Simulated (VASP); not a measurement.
# Match the bands to the compounds

TiS₂, ZrS₂ and HfS₂ in one structure type (P3̄m1), each from a TB-mBJ calculation by VASP. They differ in one element alone, Ti, Zr and Hf, which stand in one column of the periodic table. Each panel has its zero at its own valence-band top.

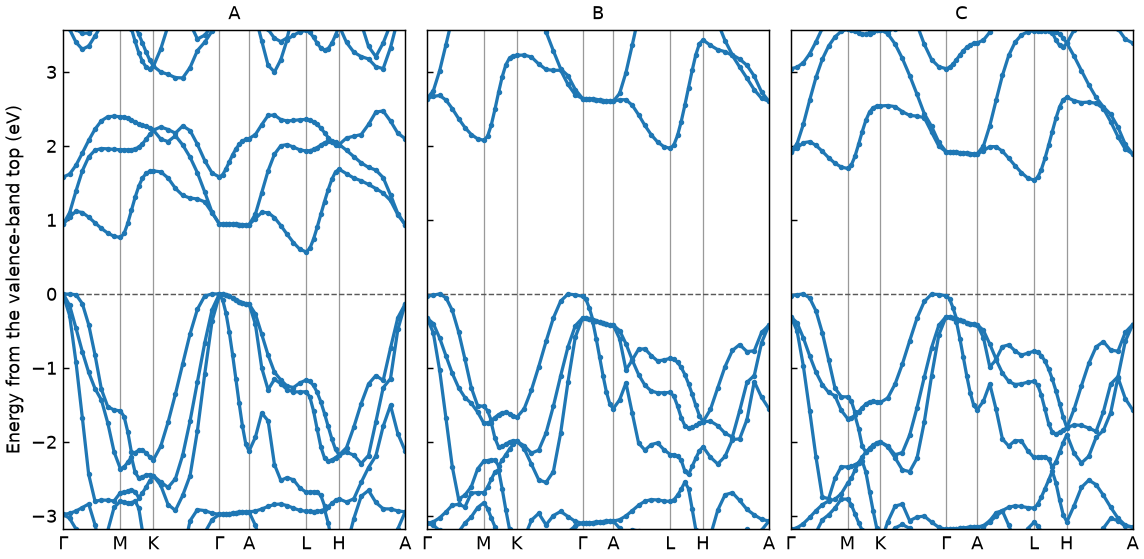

**Which panel shows which compound? The gap rises down the column in these runs.**

A is TiS₂, B is HfS₂ and C is ZrS₂.

| compound | a (Å) | gap on the path (eV) | kind | valence top | conduction bottom |
| --- | --- | --- | --- | --- | --- |
| TiS₂ | 3.41 | 0.57 | indirect | Γ | L |
| ZrS₂ | 3.66 | 1.54 | indirect | between Γ and M (about 22 % of the way from Γ) | L |
| HfS₂ | 3.63 | 1.97 | indirect | between Γ and M (about 22 % of the way from Γ) | L |

All three gaps are indirect on this path. Spin–orbit coupling is left out, which matters most for the heaviest of them.

Measured cost of the runs behind these results (VASP, SCF and bands, TB-mBJ, 3 atoms, cutoff 350 eV), on shared hosts:

| formula | k-mesh | hardware | wall time |
| --- | --- | --- | --- |
| TiS2 | 9×9×4 | 4 MPI ranks of Intel Xeon Platinum 8259CL at 2.50GHz (Skylake/Cascade Lake) | 60 s |
| ZrS2 | 8×8×4 | 4 MPI ranks of Intel Xeon 6975P-C (Granite Rapids) | 32 s |
| HfS2 | 8×8×4 | 4 MPI ranks of AMD EPYC 7R43 (Zen 3) | 84 s |
